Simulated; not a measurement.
# LaTaO: what a guessed cell relaxes into, part 3 of 3

The task: take a trial cell of LaTaO to zero force and stress.

DFT PBE, scalar-relativistic, plane waves, PAW. The steps go on from the part before.

## Step 6: Relaxation on the finer mesh

The end of the coarse run is made exact in the group found at a tolerance of 0.06 Å and reduced to its primitive cell.

Contents of input.yaml:

```yaml
crystal:
  lattice:
    - [4.1429851418, 0.0, 0.0]
    - [0.0, 4.1429851418, 0.0]
    - [0.0, 0.0, 6.5399225961]
  atoms:
    - { symbol: La, position: [0.0, 0.5, 0.4060141678] }
    - { symbol: La, position: [0.5, 0.0, 0.5939858322] }
    - { symbol: Ta, position: [0.5, 0.0, 0.0917694113] }
    - { symbol: Ta, position: [0.0, 0.5, 0.9082305887] }
    - { symbol: O, position: [0.0, 0.0, 0.0] }
    - { symbol: O, position: [0.5, 0.5, 0.0] }
basis:
  ecutwfc: 420
kpoints:
  mp_grid: { grid: [10, 10, 6] }
hamiltonian:
  xc: pbe
scf:
  occupations: { method: gaussian, width: 0.1 }
output:
  forces: true
  stress: true
  eigenvalues: true
  write_density: true
  write_potential: true
  elf: true
  volumetric_format: npy
relax:
  adjacent_minimum: "off"
  f_tol: 0.01
  max_steps: 80
  cell: { stress_tol: 0.05 }
```

Started as:

```bash
> dft run input.yaml --threads 1 --pin off --max-ram 2560MiB --backend cpu --events-out ev --progress --plain --runs-dir out
```

Standard output:

```text
Warning: RAYON_NUM_THREADS=1 ignored (pool sized by the plan → 1); use --threads N
Engine: dft, aarch64-unknown-linux-gnu
Pseudopotentials: kind: paw
Pseudopotential: La, paw, valence charge 11, recommended cutoff 420 eV (normal), La.paw
Pseudopotential: Ta, paw, valence charge 13, recommended cutoff 420 eV (normal), Ta.paw
Pseudopotential: O, paw, valence charge 6, recommended cutoff 420 eV (normal), O.paw
Functional definition: PBE
  parameter kappa = 0.804
  parameter beta = 0.06672455060314922
  exchange = pbe_x(kappa = kappa, mu = beta*pi^2/3)
  correlation = pbe_c(beta = beta)
Crystal: 6 atoms, lattice volume = 112.253 Å³
Basis set: ecut = 420 eV, 2165 PW (Γ), exchange–correlation on 60×60×90 points (8 copies of the dense FFT grid, shifted against one another)
Bands: 36, of which v1, the nominal top of the filled ones, is band 30 counted from 1 (29 counted from 0)
Symmetry: 16 space group operations
Space group: P4/nmm (ITA 129), of the structure as read, at distance tolerance 4.8e-5 Å
k-points: 84 of 600
Non-local potential: La, projectors of the file, l = 0: 3, l = 1: 2, l = 2: 2, l = 3: 3
Non-local potential: Ta, projectors of the file, l = 0: 3, l = 1: 2, l = 2: 2, l = 3: 1
Non-local potential: O, projectors of the file, l = 0: 2, l = 1: 2, l = 2: 1
PAW form: soft (Blöchl's): semilocal exchange-correlation on the pseudo side does not see the compensation charge
PAW one-centre angular grid: La, 590 points (default); XC on 64 Gauss nodes
PAW one-centre angular grid: Ta, 590 points (default); XC on 64 Gauss nodes
PAW one-centre angular grid: O, 110 points (default); XC on 64 Gauss nodes
Initial density: superposition of atomic densities (neutral atoms: chi_scale 0, normalization atom), corrected by the library's trained network
Initial wavefunctions: pseudopotential atomic-orbital guess
Functional: x = pbe(κ = 0.804, μ = 0.2195149727645171), c = pbe(β = 0.06672455060314922)
SCF iter   1: F=—  HF=-33499.246464 eV  |F-HF|=—  |Δ(HF+E_count)|=         —  Δρ=1.28e-2  dr2=6.62e-1  ethr=1.77e-3  ⟨swp⟩=6.0  Hψ=13003  notcnv=0
preconditioner: auto → Kerker (q_TF=auto, 2.458 Å⁻¹)  [metal: Δε(μ)=0.008 eV  Ē_g=10.468 eV  σ=0.100 eV  W_gap=0.04  n_scr=36 (ndim 8)  ℏωp=22.2 eV  f_vac=0.000  D(μ)=4.32/eV (n_scr^D=36)]
SCF iter   2: F=—  HF=-33499.198086 eV  |F-HF|=—  |Δ(HF+E_count)|=   4.84e-2  Δρ=6.11e-3  dr2=1.24e-1  ethr=1.10e-3  ⟨swp⟩=2.8  Hψ=4257  notcnv=0  defer=64
SCF iter   3: F=—  HF=-33499.188335 eV  |F-HF|=—  |Δ(HF+E_count)|=   9.75e-3  Δρ=1.70e-3  dr2=4.75e-3  ethr=2.07e-4  ⟨swp⟩=2.1  Hψ=3886  notcnv=0  defer=64
SCF iter   4: F=—  HF=-33499.187819 eV  |F-HF|=—  |Δ(HF+E_count)|=   5.15e-4  Δρ=5.94e-4  dr2=5.97e-4  ethr=7.91e-6  ⟨swp⟩=2.0  Hψ=5445  notcnv=0  defer=64
SCF iter   5: F=—  HF=-33499.187770 eV  |F-HF|=—  |Δ(HF+E_count)|=   4.90e-5  Δρ=2.21e-4  dr2=4.19e-5  ethr=9.95e-7  ⟨swp⟩=2.0  Hψ=4045  notcnv=0  defer=64
SCF iter   6: F=—  HF=-33499.187663 eV  |F-HF|=—  |Δ(HF+E_count)|=   1.07e-4  Δρ=4.94e-5  dr2=2.22e-6  ethr=6.99e-8  ⟨swp⟩=2.0  Hψ=4775  notcnv=0  defer=64
SCF iter   7: F=-33499.187664 eV  HF=-33499.187664 eV  |F-HF|=1.33e-8  |Δ(HF+E_count)|=   9.03e-7  Δρ=8.83e-6  dr2=7.74e-8  ethr=1.67e-10  ⟨swp⟩=17.1  Hψ=30033  notcnv=0
SCF 1 converged in 7 iterations: F = -33499.187664 eV  dr2 = 7.74e-8
relax step   1: F+E_penalty+E_count = -33499.18766421 eV  Δ(F+E_penalty+E_count) = +0.000e0 eV  max|allowed force component| = 1.057e-1 eV/Å  Δτ_max = 0.0000 Å  P = +0.090 GPa  Ω = 112.253 Å³  (7 SCF iters, dr2 threshold 1.00e-7 eV, accepted)
Crystal: 6 atoms, lattice volume = 112.576 Å³
Basis set: ecut = 420 eV, 2173 PW (Γ), exchange–correlation on 60×60×90 points (8 copies of the dense FFT grid, shifted against one another)
Initial density: handed on by an earlier stage of this run
Initial wavefunctions: those handed on with the density
iter 1 solved again at ethr=2.17e-4 eV; its pass at ethr=3.10e-3 eV (dr2=1.30e-1 eV) is discarded
SCF iter   1: F=—  HF=-33499.194490 eV  |F-HF|=—  |Δ(HF+E_count)|=         —  Δρ=4.20e-3  dr2=1.30e-1  ethr=2.17e-4  ⟨swp⟩=1.0  Hψ=13913  notcnv=0
preconditioner: auto → Kerker (q_TF=auto, 2.457 Å⁻¹)  [metal: Δε(μ)=0.007 eV  Ē_g=10.465 eV  σ=0.100 eV  W_gap=0.04  n_scr=36 (ndim 8)  ℏωp=22.1 eV  f_vac=0.000  D(μ)=5.28/eV (n_scr^D=46)]
SCF iter   2: F=—  HF=-33499.184949 eV  |F-HF|=—  |Δ(HF+E_count)|=   9.54e-3  Δρ=1.81e-3  dr2=2.51e-2  ethr=2.17e-4  ⟨swp⟩=2.1  Hψ=3478  notcnv=0
SCF iter   3: F=—  HF=-33499.182528 eV  |F-HF|=—  |Δ(HF+E_count)|=   2.42e-3  Δρ=4.71e-4  dr2=5.71e-4  ethr=4.18e-5  ⟨swp⟩=2.0  Hψ=3365  notcnv=0
SCF iter   4: F=—  HF=-33499.182329 eV  |F-HF|=—  |Δ(HF+E_count)|=   1.99e-4  Δρ=1.10e-4  dr2=2.41e-5  ethr=9.51e-7  ⟨swp⟩=2.1  Hψ=5560  notcnv=0
SCF iter   5: F=—  HF=-33499.182327 eV  |F-HF|=—  |Δ(HF+E_count)|=   2.48e-6  Δρ=6.78e-5  dr2=3.61e-6  ethr=4.02e-8  ⟨swp⟩=2.0  Hψ=4897  notcnv=0
SCF iter   6: F=-33499.182326 eV  HF=-33499.182326 eV  |F-HF|=2.75e-8  |Δ(HF+E_count)|=   6.05e-7  Δρ=1.19e-5  dr2=1.90e-7  ethr=1.00e-9  ⟨swp⟩=14.2  Hψ=29427  notcnv=0
SCF 2 converged in 6 iterations: F = -33499.182326 eV  dr2 = 1.90e-7
  Residual-converged pass: ⟨swp⟩=1.0  Hψ=3361  notcnv=0  max |occ|·‖R‖ = 7.0e-9 eV (tolerance 1.0e-8 eV)  dr2=1.90e-7  dr2_onsite=1.59e-8  max |Δocc| = 9.7e-11
relax step   2: F+E_penalty+E_count = -33499.18232596 eV  Δ(F+E_penalty+E_count) = +5.338e-3 eV  max|allowed force component| = 2.409e-1 eV/Å  Δτ_max = 0.0316 Å  P = +0.035 GPa  Ω = 112.576 Å³  energy of the carried Pulay correction = -4.782e-4 eV  (6 SCF iters, dr2 threshold 6.00e-7 eV, rejected (line search))
Crystal: 6 atoms, lattice volume = 112.397 Å³
iter 1 solved again at ethr=9.71e-5 eV; its pass at ethr=3.10e-3 eV (dr2=5.83e-2 eV) is discarded
SCF iter   1: F=—  HF=-33499.194280 eV  |F-HF|=—  |Δ(HF+E_count)|=         —  Δρ=2.84e-3  dr2=5.82e-2  ethr=9.71e-5  ⟨swp⟩=1.1  Hψ=13625  notcnv=0
preconditioner: auto → Kerker (q_TF=auto, 2.457 Å⁻¹)  [metal: Δε(μ)=0.010 eV  Ē_g=10.445 eV  σ=0.100 eV  W_gap=0.05  n_scr=36 (ndim 8)  ℏωp=22.2 eV  f_vac=0.000  D(μ)=4.64/eV (n_scr^D=36)]
SCF iter   2: F=—  HF=-33499.189888 eV  |F-HF|=—  |Δ(HF+E_count)|=   4.39e-3  Δρ=1.24e-3  dr2=1.15e-2  ethr=9.70e-5  ⟨swp⟩=1.8  Hψ=3220  notcnv=0
SCF iter   3: F=—  HF=-33499.188748 eV  |F-HF|=—  |Δ(HF+E_count)|=   1.14e-3  Δρ=3.24e-4  dr2=2.42e-4  ethr=1.92e-5  ⟨swp⟩=2.0  Hψ=3387  notcnv=0
SCF iter   4: F=—  HF=-33499.188691 eV  |F-HF|=—  |Δ(HF+E_count)|=   5.69e-5  Δρ=7.26e-5  dr2=1.72e-5  ethr=4.03e-7  ⟨swp⟩=2.1  Hψ=5563  notcnv=0
SCF iter   5: F=—  HF=-33499.188595 eV  |F-HF|=—  |Δ(HF+E_count)|=   9.63e-5  Δρ=3.50e-5  dr2=1.21e-6  ethr=2.87e-8  ⟨swp⟩=2.0  Hψ=4266  notcnv=0
SCF iter   6: F=—  HF=-33499.188594 eV  |F-HF|=—  |Δ(HF+E_count)|=   6.56e-7  Δρ=1.05e-5  dr2=1.34e-7  ethr=2.01e-9  ⟨swp⟩=2.0  Hψ=4572  notcnv=0
SCF iter   7: F=—  HF=-33499.188594 eV  |F-HF|=—  |Δ(HF+E_count)|=   5.09e-9  Δρ=2.29e-6  dr2=8.81e-9  ethr=2.23e-10  ⟨swp⟩=2.0  Hψ=5349  notcnv=0
SCF iter   8: F=—  HF=-33499.188594 eV  |F-HF|=—  |Δ(HF+E_count)|=   1.27e-9  Δρ=5.11e-7  dr2=3.16e-10  ethr=1.47e-11  ⟨swp⟩=2.5  Hψ=4789  notcnv=0
SCF iter   9: F=-33499.188594 eV  HF=-33499.188594 eV  |F-HF|=2.18e-11  |Δ(HF+E_count)|=  9.46e-11  Δρ=9.94e-8  dr2=3.05e-11  ethr=1.00e-12  ⟨swp⟩=9.6  Hψ=19398  notcnv=0
SCF 3 converged in 9 iterations: F = -33499.188594 eV  dr2 = 3.05e-11
relax step   3: F+E_penalty+E_count = -33499.18859441 eV  Δ(F+E_penalty+E_count) = -9.302e-4 eV  max|allowed force component| = 1.229e-2 eV/Å  Δτ_max = 0.0099 Å  P = -0.004 GPa  Ω = 112.397 Å³  energy of the carried Pulay correction = -2.128e-4 eV  (9 SCF iters, accepted)
Crystal: 6 atoms, lattice volume = 112.389 Å³
iter 1 solved again at ethr=1.28e-7 eV; its pass at ethr=3.10e-3 eV (dr2=7.67e-5 eV) is discarded
SCF iter   1: F=—  HF=-33499.188727 eV  |F-HF|=—  |Δ(HF+E_count)|=         —  Δρ=1.11e-4  dr2=7.76e-5  ethr=1.28e-7  ⟨swp⟩=1.1  Hψ=13131  notcnv=0
preconditioner: auto → Kerker (q_TF=auto, 2.457 Å⁻¹)  [metal: Δε(μ)=0.009 eV  Ē_g=10.448 eV  σ=0.100 eV  W_gap=0.05  n_scr=36 (ndim 8)  ℏωp=22.2 eV  f_vac=0.000  D(μ)=4.84/eV (n_scr^D=36)]
SCF iter   2: F=—  HF=-33499.188623 eV  |F-HF|=—  |Δ(HF+E_count)|=   1.04e-4  Δρ=5.00e-5  dr2=1.65e-5  ethr=1.28e-7  ⟨swp⟩=1.3  Hψ=3054  notcnv=0
SCF iter   3: F=—  HF=-33499.188622 eV  |F-HF|=—  |Δ(HF+E_count)|=   1.89e-6  Δρ=1.16e-5  dr2=3.14e-7  ethr=2.75e-8  ⟨swp⟩=2.0  Hψ=3380  notcnv=0
SCF iter   4: F=—  HF=-33499.188621 eV  |F-HF|=—  |Δ(HF+E_count)|=   2.82e-7  Δρ=2.75e-6  dr2=1.62e-8  ethr=5.23e-10  ⟨swp⟩=2.2  Hψ=5409  notcnv=0
iter 5 did not close the SCF: its close was put off for the readings that it lacked (scf_convergence_deferred on its scf_iter line)
SCF iter   5: F=-33499.188621 eV  HF=-33499.188621 eV  |F-HF|=1.38e-9  |Δ(HF+E_count)|=   1.38e-9  Δρ=1.04e-6  dr2=1.73e-9  ethr=2.70e-11  ⟨swp⟩=2.6  Hψ=5092  notcnv=0
SCF iter   6: F=-33499.188621 eV  HF=-33499.188621 eV  |F-HF|=4.37e-11  |Δ(HF+E_count)|=  1.75e-10  Δρ=3.29e-7  dr2=1.10e-10  ethr=2.89e-12  ⟨swp⟩=6.3  Hψ=20791  notcnv=0
SCF 4 converged in 6 iterations: F = -33499.188621 eV  dr2 = 1.10e-10
relax step   4: F+E_penalty+E_count = -33499.18862127 eV  Δ(F+E_penalty+E_count) = -2.686e-5 eV  max|allowed force component| = 7.180e-3 eV/Å  Δτ_max = 0.0007 Å  P = -0.011 GPa  Ω = 112.389 Å³  energy of the carried Pulay correction = -2.011e-4 eV  (6 SCF iters, dr2 threshold 9.44e-9 eV, accepted)
Initial wavefunctions: pseudopotential atomic-orbital guess (no wavefunctions were taken with the density)
iter 1 solved again at ethr=5.05e-8 eV; its pass at ethr=3.10e-3 eV (dr2=3.03e-5 eV) is discarded
SCF iter   1: F=—  HF=-33499.188920 eV  |F-HF|=—  |Δ(HF+E_count)|=         —  Δρ=9.75e-6  dr2=1.23e-8  ethr=5.05e-8  ⟨swp⟩=4.8  Hψ=25345  notcnv=0
preconditioner: auto → Kerker (q_TF=auto, 2.457 Å⁻¹)  [metal: Δε(μ)=0.009 eV  Ē_g=10.448 eV  σ=0.100 eV  W_gap=0.05  n_scr=36 (ndim 8)  ℏωp=22.2 eV  f_vac=0.000  D(μ)=4.85/eV (n_scr^D=36)]
SCF iter   2: F=—  HF=-33499.188820 eV  |F-HF|=—  |Δ(HF+E_count)|=   9.96e-5  Δρ=5.04e-6  dr2=2.82e-9  ethr=2.05e-11  ⟨swp⟩=3.3  Hψ=8153  notcnv=0
SCF iter   3: F=—  HF=-33499.188820 eV  |F-HF|=—  |Δ(HF+E_count)|=   5.47e-8  Δρ=2.06e-6  dr2=5.31e-10  ethr=4.70e-12  ⟨swp⟩=2.0  Hψ=3425  notcnv=0
iter 4 did not close the SCF: its close was put off for the readings that it lacked (scf_convergence_deferred on its scf_iter line)
SCF iter   4: F=-33499.188820 eV  HF=-33499.188820 eV  |F-HF|=1.75e-10  |Δ(HF+E_count)|=   9.87e-9  Δρ=3.14e-7  dr2=1.82e-11  ethr=1.00e-12  ⟨swp⟩=2.0  Hψ=4500  notcnv=0
iter 5 did not close the SCF: its close was put off for the readings that it lacked (scf_convergence_deferred on its scf_iter line)
SCF iter   5: F=-33499.188820 eV  HF=-33499.188820 eV  |F-HF|=2.18e-11  |Δ(HF+E_count)|=  1.75e-10  Δρ=3.61e-8  dr2=1.01e-12  ethr=1.00e-12  ⟨swp⟩=1.0  Hψ=3024  notcnv=0
iter 6 did not close the SCF: its close was put off for the readings that it lacked (scf_convergence_deferred on its scf_iter line)
SCF iter   6: F=-33499.188820 eV  HF=-33499.188820 eV  |F-HF|=7.28e-12  |Δ(HF+E_count)|=  2.18e-11  Δρ=6.20e-9  dr2=4.05e-14  ethr=1.00e-12  ⟨swp⟩=1.0  Hψ=3024  notcnv=0
iter 7 did not close the SCF: its close was put off for the readings that it lacked (scf_convergence_deferred on its scf_iter line)
SCF iter   7: F=-33499.188820 eV  HF=-33499.188820 eV  |F-HF|=7.28e-12  |Δ(HF+E_count)|=    0.00e0  Δρ=1.42e-9  dr2=2.50e-15  ethr=1.00e-12  ⟨swp⟩=1.0  Hψ=3026  notcnv=0
SCF iter   8: F=-33499.188820 eV  HF=-33499.188820 eV  |F-HF|=7.28e-12  |Δ(HF+E_count)|=    0.00e0  Δρ=8.55e-10  dr2=1.21e-15  ethr=1.00e-12  ⟨swp⟩=5.3  Hψ=13698  notcnv=0
SCF 5 converged in 8 iterations: F = -33499.188820 eV  dr2 = 1.21e-15
relax step   5: F+E_penalty+E_count = -33499.18882036 eV  Δ(F+E_penalty+E_count) = -1.991e-4 eV  max|allowed force component| = 7.200e-3 eV/Å  Δτ_max = 0.0000 Å  P = -0.008 GPa  Ω = 112.389 Å³  stress off target by 1.45e-2 GPa  SCF on the basis re-selected at this cell (its energy is not comparable with the rows above)  (8 SCF iters)
basis re-selected at this cell: Δ(F+E_penalty+E_count) = -1.991e-4 eV, ΔP = +0.003 GPa vs the last step (what re-selecting the basis moved, of the pressure what is left beyond the Pulay correction that the steps carried, after the strain that the cell walked since its last selection, with what the two solves' SCF thresholds leave and, on support functions, any second-order correction that the steps lacked; it is no measure of the basis error at this ecutwfc). This SCF's stress stands 1.45e-2 GPa from its target on what of the cell is left free (relax.cell.stress_tol is 5.00e-2 GPa) and its largest allowed force component is 7.20e-3 eV/Å (relax.f_tol is 1.00e-2 eV/Å): within both
SCF converged after 8 iterations
Free energy (F): -33499.188820 eV
Harris-Foulkes:  -33499.188820 eV  (|F-HF|=7.28e-12)
Internal energy: -33499.164570 eV  (E = F + TS)
E sigma→0 (E₀):  -33499.176695 eV
Entropy (-TS):   -0.024250 eV (-4.042 meV/atom)
Fermi energy:    15.131252 eV
--- Per-component energies (eV) ---
  E_band       = -298.953405
  E_kinetic    = 1475.194674
  E_local      = -3201.626005  (includes V_loc(G=0)·N_el)
  E_nonlocal   = 314.922365
  E_hartree    = 1214.082511
  E_xc         = -864.653311
  E_vxc        = -893.980235  (∫ρ·V_xc dr)
  E_paw        = -27940.917347  (= ΣΔE_a)
  E_vpaw       = -421.634465  (= ΣTr[D̂ρ^β])
  E_aug_tail   = 0.005240  (compensation charges beyond the density's cutoff)
  E_ewald      = -4496.172697
  E_smearing   = -0.024250  (= −TS)
  E_closure    = -0.000000  (closes the sum)
  Σ components = -33499.188820   (vs F -33499.188820, Δ=0.00e0)
--- Forces (eV/Å), atoms counted from 1 ---
  atom   1  La     0.00000000     0.00000000     0.00097391
  atom   2  La     0.00000000     0.00000000    -0.00097391
  atom   3  Ta     0.00000000     0.00000000     0.00720043
  atom   4  Ta     0.00000000     0.00000000    -0.00720043
  atom   5  O      0.00000000     0.00000000     0.00000000
  atom   6  O      0.00000000     0.00000000     0.00000000
  max |Σ_I F_I| component: 1.67e-16 eV/Å
--- Stress (GPa, compression-positive) ---
       -0.014484       0.000000       0.000000
        0.000000      -0.014484       0.000000
        0.000000       0.000000       0.005089
  P = ⅓ Tr σ = -0.0080 GPa (-0.080 kbar)
--- Band table (eV; the first three rows and the last of 84) ---
  k-point 0: bands = ["-53.8391", "-53.8090", "-20.6130", "-20.6130", "-20.3544", "-20.3544", "-20.1684", "-20.1009", "-17.4027", "-16.6804", "-6.3543", "-5.9512", "-1.6333", "-1.6333", "-0.9887", "-0.9010", "0.0910", "0.0910", "7.5968", "7.5968", "7.8977", "8.6607", "9.1391", "9.1391", "11.9698", "12.8122", "12.9554", "12.9766", "14.6428", "14.6428", "15.5694", "15.7251", "16.6780", "16.6780", "16.7911", "17.1774"]
  k-point 1: bands = ["-53.8391", "-53.8090", "-20.6130", "-20.6130", "-20.3544", "-20.3544", "-20.1685", "-20.1025", "-17.3993", "-16.6805", "-6.3561", "-5.9512", "-1.6343", "-1.6343", "-1.0146", "-0.8934", "0.0917", "0.0917", "7.6003", "7.6003", "7.8627", "8.6507", "9.1405", "9.1405", "12.2239", "12.8218", "13.0371", "13.1674", "14.7349", "14.7349", "15.5692", "15.6469", "16.4544", "16.4544", "16.8781", "16.9842"]
  k-point 2: bands = ["-53.8391", "-53.8090", "-20.6130", "-20.6130", "-20.3544", "-20.3544", "-20.1686", "-20.1057", "-17.3926", "-16.6807", "-6.3599", "-5.9511", "-1.6364", "-1.6364", "-1.0574", "-0.8870", "0.0930", "0.0930", "7.6071", "7.6071", "7.7982", "8.6310", "9.1438", "9.1438", "12.8415", "12.8749", "13.1656", "13.6617", "15.0054", "15.0054", "15.4756", "15.5131", "15.9556", "15.9556", "16.5446", "16.6994"]
  k-point 83: bands = ["-53.8234", "-53.8234", "-20.7608", "-20.7608", "-20.3181", "-20.3181", "-20.1279", "-20.1279", "-16.9982", "-16.9982", "-5.3168", "-5.3168", "-2.2395", "-2.2395", "-0.9783", "-0.9783", "0.1665", "0.1665", "6.0640", "6.0640", "7.7472", "7.7472", "8.8192", "8.8192", "14.2520", "14.2520", "14.2763", "14.2763", "14.5975", "14.5975", "15.5762", "15.5762", "17.0119", "17.0119", "17.0745", "17.0745"]
--- Relaxed structure (4 steps of the walk, 3 accepted, 1 SCFs on fresh bases) ---
  F+E_penalty+E_count = -33499.18882036 eV   max|allowed force component| = 7.200e-3 eV/Å   (the final SCF, on the basis selected at the relaxed cell)
  cell:  # Å, volume = 112.3887 Å³
    - [4.143019159311389, -1.6153034408061217e-37, 0.0]
    - [-1.6153034408061217e-37, 4.143019159311389, 0.0]
    - [0.0, 0.0, 6.547700224113187]
  atoms:
    - { symbol: La, position: [6.714972904144632e-38, 0.5, 0.4045182196077102] }
    - { symbol: La, position: [0.5, 5.958356238888899e-38, 0.5954817803922898] }
    - { symbol: Ta, position: [0.5, 1.4186562473544996e-38, 0.09216160286837494] }
    - { symbol: Ta, position: [-2.364427078924166e-38, 0.5, 0.9078383971316252] }
    - { symbol: O, position: [7.282435403086433e-38, -2.5535812452380995e-38, -4.908136439656896e-35] }
    - { symbol: O, position: [0.5, 0.5, 9.816272879313789e-36] }
```

Run time: 2.1 min. Hardware: 1 thread of Arm Neoverse V2, shared host; peak memory 0.53 GiB.

Step by step:

| step | energy from step 1 (eV/cell) | largest force component (eV/Å) | pressure (GPa) | volume (Å³) |
| --- | --- | --- | --- | --- |
| 1 | 0.0000 | 0.1057 | 0.09 | 112.25 |
| 2 | 0.0053 | 0.2409 | 0.04 | 112.58 |
| 3 | -0.0009 | 0.0123 | 0.00 | 112.40 |
| 4 | -0.0010 | 0.0072 | -0.01 | 112.39 |
| 5 | -0.0012 | 0.0072 | -0.01 | 112.39 |

Step 1 is the start. Step 5 repeats the geometry before it on a plane-wave basis chosen anew for that cell, so its energy need not be comparable with the rows above. Step 2 was tried and not accepted.

|  | before | after | change |
| --- | --- | --- | --- |
| a (Å) | 4.143 | 4.143 | 0.0 % |
| b (Å) | 4.143 | 4.143 | 0.0 % |
| c (Å) | 6.540 | 6.548 | +0.1 % |
| volume (Å³/atom) | 18.71 | 18.73 | +0.1 % |
| shortest distance (Å) | 2.157 | 2.158 | 0.0 % |
| space group (0.01 Å) | P4/nmm | P4/nmm | same |

The run keeps the 16 symmetry operations of the start, so it could not have lowered the symmetry.

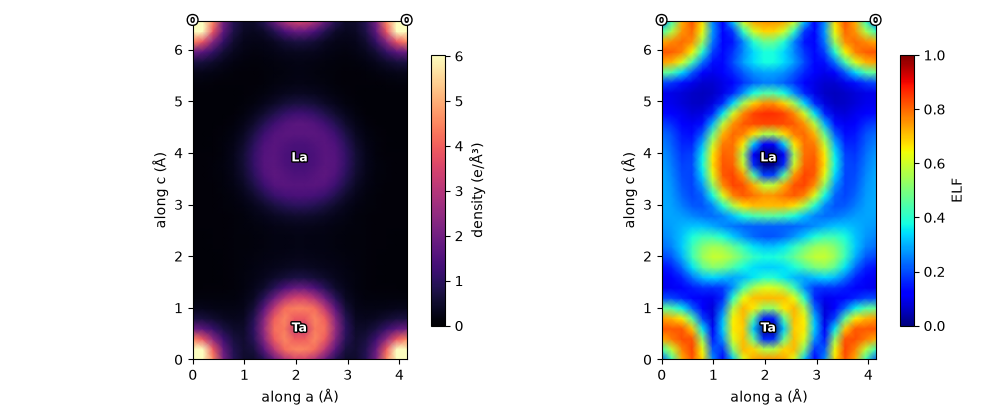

Density (left) and ELF (right) in a lattice plane of the grid's cell (edges 4.14 and 6.55 Å, at 0.000 of the third edge), which holds La and Ta and O. Only atoms in the plane are labelled; the density scale stops at 6.02 e/Å³. Both are smooth fields of the valence electrons: close to the nuclei they are not physical.

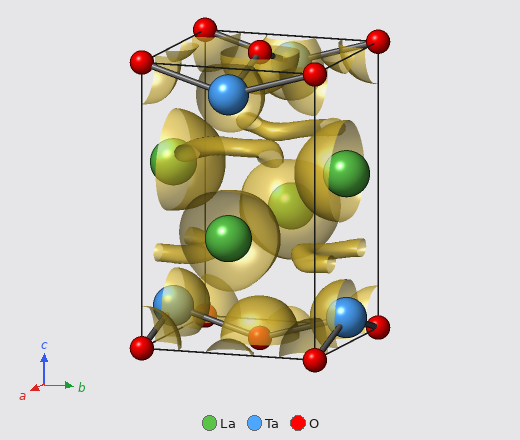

Surface of ELF = 0.53, drawn in one cell.

Maxima of ELF outside the ion cores: 0.84 in the shell around O, 0.6 Å from O; 0.59 beside Ta, off the lines to its neighbours, 1.7 Å from Ta; 0.59 between the atoms, 1.8 Å from Ta.

## Step 7: Summary of results

This closing draws on all 3 parts.

| quantity | value |
| --- | --- |
| symmetry at the end (tolerance 0.05 Å) | space group P4/nmm (No. 129) |
| conventional cell | a = 4.143 Å, b = 4.143 Å, c = 6.548 Å, α = 90.00°, β = 90.00°, γ = 90.00° |
| volume | 18.73 Å³/atom |
| energy over the elements (uncorrected; H, N, O, F and Cl as molecules) | -0.76 eV/atom |
| gap on the mesh | none (metal) |

What this shows: The space group P4/nmm (No. 129) is kept, at nearly the size of the first guess. It lies below the elements, which doesn't yet make it stable: competing phases were not computed in this session. No finished test with a distortion of lower symmetry is shown, so the end may be a saddle point. Spin-orbit coupling is left out for La, Ta. Other magnetic orders were not searched.
